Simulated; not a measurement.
# WN₂: the gap under uniform expansion and compression

WN₂ in the hexagonal space group P6̄m2; a = 2.879 Å and c = 3.873 Å. The volume was set and the cell shape and atoms relaxed; bands by Quantum ESPRESSO with LDA. The gap is that between the band edges, searched over the whole zone.

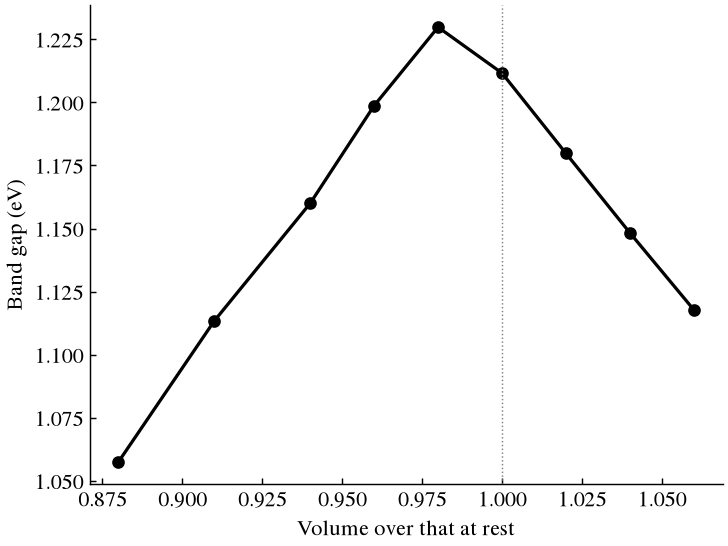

Around the cell at rest the gap narrows as the crystal expands: dE_g/d(ln V) is −1.2 eV, or 3 meV/GPa. LDA as a rule gives gaps that are too small; their change with strain is more reliable. Spin–orbit coupling is left out. The run says nothing on whether this crystal structure is the stable one.

Values given without a source come from calculations.

Measured cost of this study's runs, whether or not they are used above (Quantum ESPRESSO's pw.x, LDA, WN2, 3 atoms, cutoff 45 Ry), all on 4 MPI ranks of Intel Xeon Platinum 8488C (Sapphire Rapids), shared host:

| run | k-mesh | dense mesh | runs | wall time |
| --- | --- | --- | --- | --- |
| SCF | 9×9×6 | – | 2 | 5.8 to 6.2 s each |
| cell relaxation | 9×9×6 | – | 10 | 9.5 to 28 s each |
| states at fixed density | 18×18×10 | 18×18×10 | 9 | 8 to 30 s each |
| bands at fixed density | – | – | 30 | 2.2 to 11 s each |

Each time is that of one step. Some steps read the files of earlier runs, which need not all be listed here.

[This study's Quantum ESPRESSO runs used version 7.5.]
